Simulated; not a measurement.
Here is a crystal structure:

```
CELL_PARAMETERS angstrom
3.93820 0.00000 0.00000
0.00000 3.93820 0.00000
0.00000 0.00000 4.06000
ATOMIC_POSITIONS crystal
W 0.00000 0.00000 0.00000
W 0.50000 0.50000 0.00000
W 0.50000 0.00000 0.50000
W 0.00000 0.50000 0.50000
```

### Work out the structure from the coordinates.

The element is tungsten. Strictly the space group is I4/mmm (No. 139, within 0.01 Å). It is a distorted form of a face-centred cubic structure, space group Fm-3m (No. 225) within 0.25 Å: face-centred cubic (Cu type). The cell holds four atoms. Each W has twelve W in a cuboctahedral arrangement at 2.78 to 2.83 Å. The bonds build a three-dimensional framework.

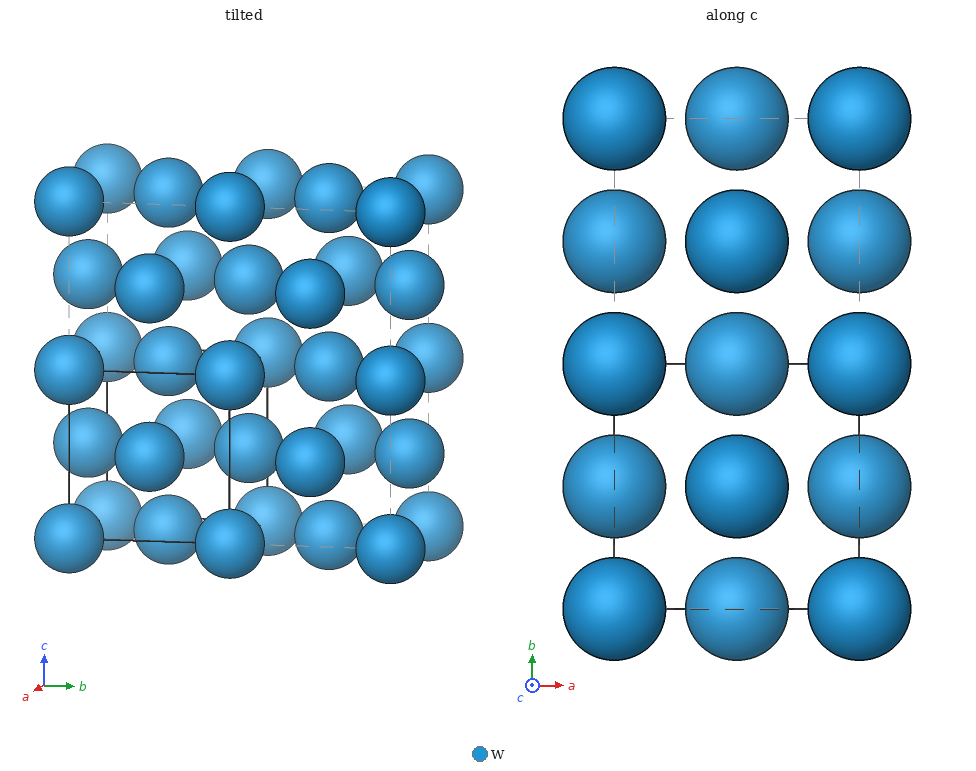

Spheres-only model, viewed slightly off an axis and along the c axis. The solid frame is a single drawn cell (a repeat of the simulation cell) within a 1×2×2 block.

The model was built from a structure as deposited in the Crystallography Open Database. The cell was then strained or its atoms displaced on purpose. An electronic-structure calculation with the program was run on it.

At this level of theory the cell isn't at rest (compressed, at 13 GPa), so its distances can differ from those at equilibrium, the more so the softer the solid.

Run time: the PBE single point behind this needed 3.3 s (wall time) on one thread of Intel Xeon 6975P-C (Granite Rapids), with a peak memory of 0.42 GiB. Command: `dft run input.yaml --threads 1 --pin off --max-ram 2560MiB --backend cpu --events-out ev --progress --plain --runs-dir out`. The host was shared, so the time is rough. The program was a development build.
